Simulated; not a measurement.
# Optical spectrum of FeNi3 (Awaruite), level by level

Aim: to see which settings the spectrum of FeNi3 (Awaruite) depends on, and what each costs.

Calculated with an electronic-structure code; DFT, PBE, plane-wave PAW, default files, scalar-relativistic, independent-particle optical response without local fields.

## (1) The structure

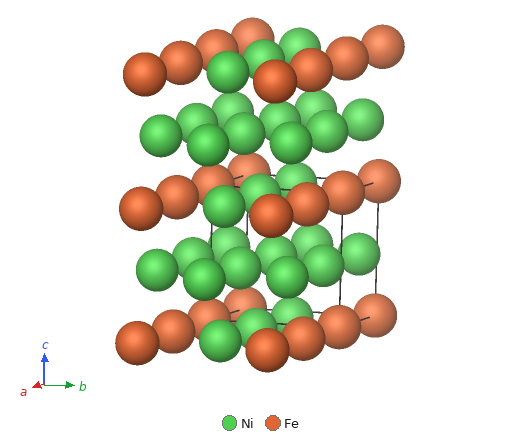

The starting structure, seen slightly off an axis (nickel green, iron orange). 3×1×2 cells are drawn. Some periodic images of atoms are drawn too.

As a file:

```cif
data_structure
_symmetry_space_group_name_H-M 'Pm-3m'
_symmetry_Int_Tables_number 221
_cell_length_a 3.5450
_cell_length_b 3.5450
_cell_length_c 3.5450
_cell_angle_alpha 90.000
_cell_angle_beta 90.000
_cell_angle_gamma 90.000
_cell_volume 44.55
loop_
_atom_site_label
_atom_site_type_symbol
_atom_site_symmetry_multiplicity
_atom_site_Wyckoff_symbol
_atom_site_fract_x
_atom_site_fract_y
_atom_site_fract_z
_atom_site_occupancy
Ni1 Ni 3 c 0.50000 0.50000 0.00000 1
Fe1 Fe 1 a 0.00000 0.00000 0.00000 1
```

## (2) Spectrum

With the density converged, the vertical transitions are summed over the zone.

input.yaml reads:

```yaml
crystal:
  lattice:
    - [3.545, 0.0, 0.0]
    - [0.0, 3.545, 0.0]
    - [0.0, 0.0, 3.545]
  atoms:
    - { symbol: Ni, position: [0.5, 0.5, 0.0], spin: 1.0 }
    - { symbol: Ni, position: [0.5, 0.0, 0.5], spin: 1.0 }
    - { symbol: Ni, position: [0.0, 0.5, 0.5], spin: 1.0 }
    - { symbol: Fe, position: [0.0, 0.0, 0.0], spin: 3.0 }
magnetization:
  spin_polarized: true
kpoints:
  mp_grid: { grid: [8, 8, 8] }
scf:
  occupations: { method: fermi_dirac, width: 0.05 }
hamiltonian:
  xc: pbe
  pseudopotentials: { kind: paw }
output:
  optics:
    e_range: [0, 20]
    de: 0.05
    sigma: 0.15
    drude_damping: 0.03
    nscf_kmesh: { grid: [10, 10, 10] }
    bands: { spectra_wanted_up_to: 20 }
```

Run with:

```bash
> dft run input.yaml --threads 4 --pin off --max-ram 8192MiB --backend cpu --events-out ev --progress --plain --runs-dir out
```

Numbers of over 12 decimals in the logs are rounded to 6 here.

The log of the run:

```text
[...]
Crystal: 4 atoms, lattice volume = 44.550 Å³
Basis set: ecut = 420 eV, 895 PW (Γ)
Bands: 46, of which v1, the nominal top of the filled ones, is band 35 counted from 1 (34 counted from 0)
[...]
Space group: Pm-3m (ITA 221), of the structure as read, at distance tolerance 3.5e-5 Å
[...]
k-points: 35 of 512
[...]
SCF 1 converged in 18 iterations: F = -22000.015572 eV  dr2 = 4.78e-13
[...]
SCF converged after 18 iterations
Magnetization: 4.8922 μB (37.4461 up, 32.5539 down)
[...]
Free energy (F): -22000.015572 eV
[...]
Fermi energy:    18.266775 eV
[...]
(head of the table of spectra)
# intraband_term = drude
# n_periodic_directions = 3
# eps1_interband_at_0(xx yy zz xy xz yz) = 129.262103 129.262103 129.262103 0.000000 -0.000000 -0.000000
# eps1_interband_at_0_completed(xx yy zz) = 129.410163 129.410163 129.410163
# k_sum = mesh_cells
# eps2_relative_error = 0.0015
# drude_weight_relative_error = 0.0069
# eps1_interband_at_0_relative_error = 0.0074
# f_sum_interband_n_eff(xx yy zz) = 23.921636 23.921636 23.921636
# f_sum_interband_n_eff_momentum_only(xx yy zz) = 13.866783 13.866783 13.866783
# fermi_ev = 18.276111
# fermi_mp_grid = 10 10 10
# fermi_mp_shift = 0 0 0
# occupation_method = fermi_dirac
# smearing_width_ev = 5e-2
# drude_damping_ev = 3e-2
# drude_plasma_energy_squared_ev2(xx yy zz xy xz yz) = 35.407464 35.407464 35.407464 -0.000000 0.000000 0.000000
# drude_plasma_energy_ev(xx yy zz) = 5.950417 5.950417 5.950417
# f_sum_intraband_n_eff(xx yy zz) = 1.144008 1.144008 1.144008
# f_sum_n_eff(xx yy zz) = 25.065643 25.065643 25.065643 of n_electrons = 70.000000
```

Wall time 2.4 min (4 threads of AMD EPYC (Zen 3), shared host); peak memory 2 GiB; 8.1 min of CPU time.

Numbers from this step:

- magnetization: 4.892 μB
- absolute magnetization: 5.391 μB
- site moments: 0.7065, 0.7065, 0.7065, 2.927 μB
- main peak of the optical conductivity above 1 eV, first axis: 1.303 eV
- Drude plasma energy, first axis: 5.950 eV
- bands summed: 69
- spectra valid up to: 35.39 eV
- program's estimate of the k-sum error in Im epsilon: 0.15 %
- electrons in the f-sum: 25.07

The Im ε, any direction has structure finer than the step of the table below, so its rows give means over 1 eV, whole bins alone (the curve runs from 0.3 to 20 eV). Peaks (eV: height): 1.1: 57.8.

Im ε, any direction against photon energy; means over each step:

```tsv
photon energy (eV)	Im ε, any direction
1	47.7
2	27.3
3	13.0
4	6.25
5	5.08
6	5.47
7	3.37
8	2.99
9	2.56
10	2.27
11	1.91
12	1.81
13	1.72
14	1.85
15	1.85
16	1.69
17	1.48
18	1.32
19	1.18
```

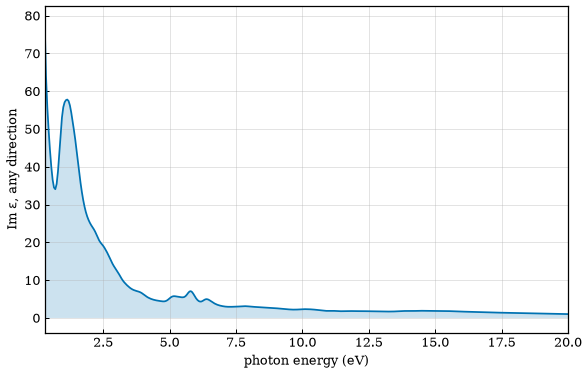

Im ε, any direction, plotted against photon energy.

## (3) Functional LDA

Another local or semilocal functional on the same cell shows how much of the result is the choice of functional.

This step: DFT, LDA, plane-wave PAW, default files, scalar-relativistic, independent-particle optical response without local fields.

input.yaml, as its differences from that of step 2:

```diff
@@ -17,3 +17,3 @@
 hamiltonian:
-  xc: pbe
+  xc: lda
   pseudopotentials: { kind: paw }
```

The log of the run:

```text
[...]
Crystal: 4 atoms, lattice volume = 44.550 Å³
Basis set: ecut = 420 eV, 895 PW (Γ)
Bands: 46, of which v1, the nominal top of the filled ones, is band 35 counted from 1 (34 counted from 0)
[...]
k-points: 35 of 512
[...]
SCF 1 converged in 19 iterations: F = -21740.143733 eV  dr2 = 1.14e-13
[...]
SCF converged after 19 iterations
Magnetization: 4.6920 μB (37.3460 up, 32.6540 down)
[...]
Free energy (F): -21740.143733 eV
[...]
Fermi energy:    17.789666 eV
[...]
(head of the table of spectra)
# intraband_term = drude
# n_periodic_directions = 3
[...]
# eps1_interband_at_0_completed(xx yy zz) = 142.439492 142.439492 142.439492
# k_sum = mesh_cells
# eps2_relative_error = 0.0019
# drude_weight_relative_error = 0.0035
# eps1_interband_at_0_relative_error = 0.0089
# f_sum_interband_n_eff(xx yy zz) = 23.982141 23.982141 23.982141
# f_sum_interband_n_eff_momentum_only(xx yy zz) = 13.943123 13.943123 13.943123
# fermi_ev = 17.786180
# fermi_mp_grid = 10 10 10
# fermi_mp_shift = 0 0 0
# occupation_method = fermi_dirac
# smearing_width_ev = 5e-2
# drude_damping_ev = 3e-2
[...]
# drude_plasma_energy_ev(xx yy zz) = 5.748750 5.748750 5.748750
# f_sum_intraband_n_eff(xx yy zz) = 1.067778 1.067778 1.067778
# f_sum_n_eff(xx yy zz) = 25.049919 25.049919 25.049919 of n_electrons = 70.000000
```

Run time: 2.4 min. Hardware: 4 threads; peak memory 2.1 GiB; 8.3 min of CPU time.

Numbers from this step:

```
magnetization                                                : 4.692 μB
absolute magnetization                                       : 5.043 μB
site moments                                                 : 0.6502, 0.6502, 0.6502, 2.835 μB
main peak of the optical conductivity above 1 eV, first axis : 1.188 eV
Drude plasma energy, first axis                              : 5.749 eV
spectra valid up to                                          : 35.33 eV
program's estimate of the k-sum error in Im epsilon          : 0.19 %
electrons in the f-sum                                       : 25.05
```

The Im ε has structure finer than the step of the table below, so its rows give means over 1 eV, whole bins alone (the curve runs from 0.3 to 20 eV). Peaks (eV: height): base run 1.1: 57.8; functional LDA 0.9: 64.0.

The runs together. The Im ε by photon energy; means over each step:

```tsv
photon energy (eV)	base run	functional LDA
1	47.7	53.8
2	27.3	26.6
3	13.0	12.8
4	6.25	6.18
5	5.08	5.29
6	5.47	5.59
7	3.37	3.27
8	2.99	2.96
9	2.56	2.54
10	2.27	2.24
11	1.91	1.89
12	1.81	1.80
13	1.72	1.72
14	1.85	1.87
15	1.85	1.86
16	1.69	1.67
17	1.48	1.46
18	1.32	1.30
19	1.18	1.16
```

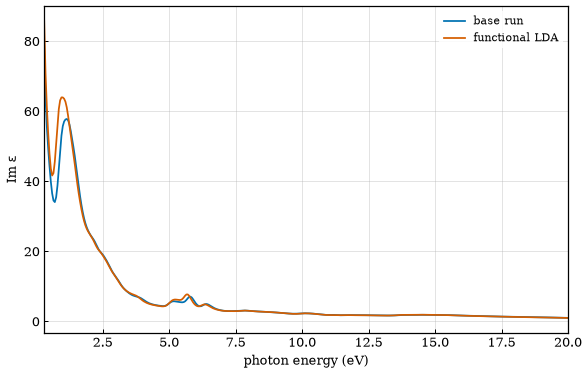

Im ε, plotted against photon energy.

The conductivity's main peak above 1 eV goes from 1.30 to 1.19 eV and the Drude plasma energy along the first axis goes from 5.95 to 5.75 eV, at about the same cost.

## (4) Functional r2SCAN

r2SCAN is a meta-GGA; through the kinetic-energy density it tends to open gaps somewhat over a GGA.

This step: DFT, r2SCAN, plane-wave PAW, default files, scalar-relativistic, independent-particle optical response without local fields.

input.yaml, as its differences from that of step 3:

```diff
@@ -17,3 +17,3 @@
 hamiltonian:
-  xc: lda
+  xc: r2scan
   pseudopotentials: { kind: paw }
```

The log of the run:

```text
[...]
Crystal: 4 atoms, lattice volume = 44.550 Å³
Basis set: ecut = 500 eV, 1141 PW (Γ), exchange–correlation on 108×108×108 points (64 copies of the dense FFT grid, shifted against one another)
Bands: 46, of which v1, the nominal top of the filled ones, is band 35 counted from 1 (34 counted from 0)
[...]
k-points: 35 of 512
[...]
SCF 1 converged in 29 iterations: F = -22022.279572 eV  dr2 = 6.84e-13
[...]
SCF converged after 29 iterations
Magnetization: 5.3139 μB (37.6569 up, 32.3431 down)
[...]
Free energy (F): -22022.279572 eV
[...]
Fermi energy:    18.293426 eV
[...]
(head of the table of spectra)
# intraband_term = drude
# n_periodic_directions = 3
[...]
# eps1_interband_at_0_completed(xx yy zz) = 132.169087 132.169087 132.169087
# k_sum = mesh_cells
# eps2_relative_error = 0.0005
# drude_weight_relative_error = 0.0106
# eps1_interband_at_0_relative_error = 0.0082
# f_sum_interband_n_eff(xx yy zz) = 24.969173 24.969173 24.969173
# f_sum_interband_n_eff_momentum_only(xx yy zz) = 13.312957 13.312957 13.312957
# fermi_ev = 18.286991
# fermi_mp_grid = 10 10 10
# fermi_mp_shift = 0 0 0
# occupation_method = fermi_dirac
# smearing_width_ev = 5e-2
# drude_damping_ev = 3e-2
[...]
# drude_plasma_energy_ev(xx yy zz) = 6.640652 6.640652 6.640652
# f_sum_intraband_n_eff(xx yy zz) = 1.424805 1.424805 1.424805
# f_sum_n_eff(xx yy zz) = 26.393979 26.393979 26.393979 of n_electrons = 70.000000
```

Wall time 4.6 min (4 threads); peak memory 2.4 GiB; 17 min of CPU time.

Read-outs, printed or worked out from the files:

- magnetization: 5.314 μB
- absolute magnetization: 6.213 μB
- site moments: 0.8029, 0.8029, 0.8029, 3.218 μB
- main peak of the optical conductivity above 1 eV, first axis: 1.774 eV
- Drude plasma energy, first axis: 6.641 eV
- bands summed: 70
- spectra valid up to: 38.26 eV
- program's estimate of the k-sum error in Im epsilon: 0.05 %
- electrons in the f-sum: 26.39

The Im ε has structure finer than the step of the table below, so its rows give means over 2 eV, whole bins alone (the curve runs from 0.3 to 20 eV). Peaks (eV: height): base run 1.1: 57.8; functional r2SCAN 1.6: 41.3.

The runs together. Table of Im ε by photon energy; means over each step:

```tsv
photon energy (eV)	base run	functional r2SCAN
2	31.1	27.9
4	6.78	7.41
6	5.07	4.53
8	2.92	3.12
10	2.23	2.32
12	1.80	1.82
14	1.82	1.67
16	1.69	1.69
18	1.32	1.40
```

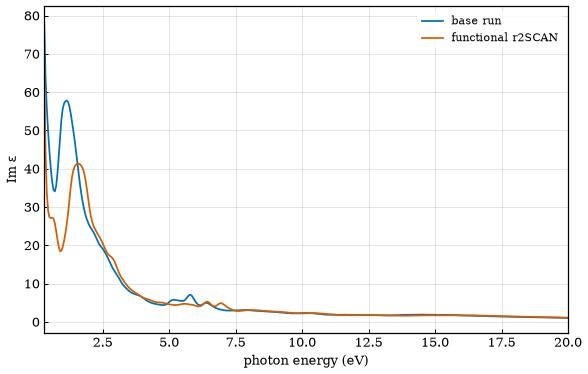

Im ε against photon energy.

The conductivity's main peak above 1 eV goes from 1.30 to 1.77 eV and the Drude plasma energy along the first axis goes from 5.95 to 6.64 eV, at 1.9 times the base run's time.

## (5) The ladder

Times are for 4 threads of AMD EPYC (Zen 3), shared host. The runs compared:

```tsv
no.	run	Drude plasma energy, first axis (eV)	main peak of the optical conductivity above 1 eV, first axis (eV)	time	memory (GiB)
1	spectrum	5.950	1.303	2.4 min	2.0
2	functional LDA	5.749	1.188	2.4 min	2.1
3	functional r2SCAN	6.641	1.774	4.6 min	2.4
```

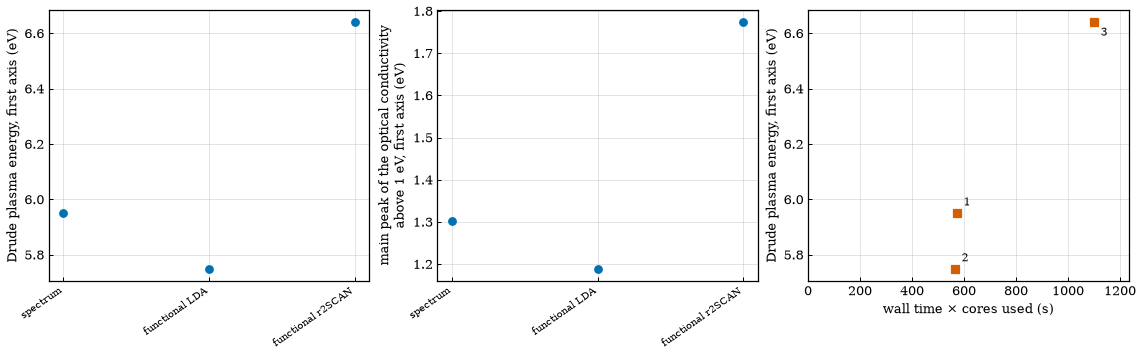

The series as plots; the last panel sets the first result against cost, with the runs numbered as in the table.

## (6) What came out

```json
{
  "main peak of the optical conductivity above 1 eV, first axis": "1.30 eV",
  "Drude plasma energy, first axis": "5.95 eV"
}
```

The Drude plasma energy along the first axis moves most in “functional r2SCAN” (+12 %) and “functional LDA” (-3 %). Along x the bare Drude plasma energy is 6.0 eV; Re ε first rises through zero at 0.85 eV, far lower, because interband transitions screen the carriers. Im ε is 44 there, so the loss peak at that energy is weak. Across the runs of step 5 the Drude plasma energy, first axis runs from 5.75 eV (functional LDA) to 6.64 eV (functional r2SCAN), while the wall time spans a factor of 1.9. In the base run ε includes the program's bounded estimate of what the bands above those summed add. The carriers' damping of 0.03 eV is typed, not computed; at 0.8 eV the carriers give 5 % of Im ε along the first axis; the rest comes from the sum over bands, which at low energy also holds close bands and the noise of the mesh. The magnetic state comes from one start and need not be the lowest. The Fermi-Dirac width of 0.05 eV acts as an electron temperature of 580 K in the carriers' term.

[Logs are printed without paths, hosts, clocks, repeated set-up lines and the standing remarks that a program may print on its own settings, such as how far it seeks lower states.]

[Hosts, paths, dates, database ids (printed as entryN), source tags and the programs' standing remarks are cut or masked in the printed files.]
